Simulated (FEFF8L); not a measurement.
# GaP: extended fine structure at the Ga K edge

GaP, cubic, space group F4̄3m (No. 216), with a = 5.451 Å. The EXAFS of the Ga atoms was computed with FEFF from the structure: scattering paths within 5 Å, amplitude factor 1. Left: the oscillations, weighted by k². Right: the size of their Fourier transform over k from 3 to 14.5 1/Å. Ticks at the foot mark the neighbours' distances.

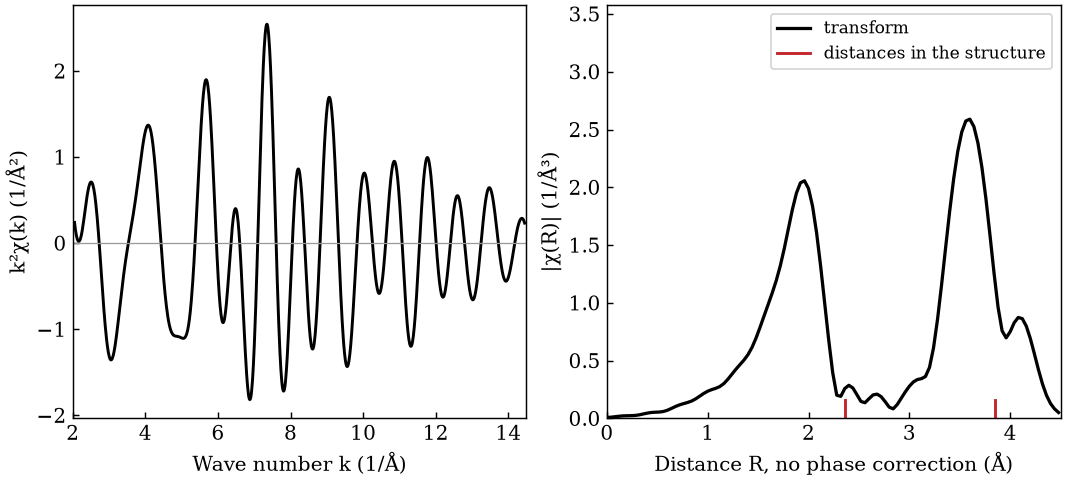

The transform's first clear peak stands at 1.95 Å, 0.41 Å short of the nearest shell (four P at 2.36 Å): without a phase correction peaks appear at too small a distance. Farther out follow 12 Ga at 3.85 Å. The highest peak lies at 3.59 Å. The damping is that of 77 K in a Debye model with an assumed Debye temperature of 300 K. As all pairs share one Debye temperature, stiff bonds come out too soft and soft ones too stiff.

The run (FEFF8L, EXAFS paths, GaP, core hole full) took 5.9 s on 1 thread of Arm Neoverse N1, shared host.
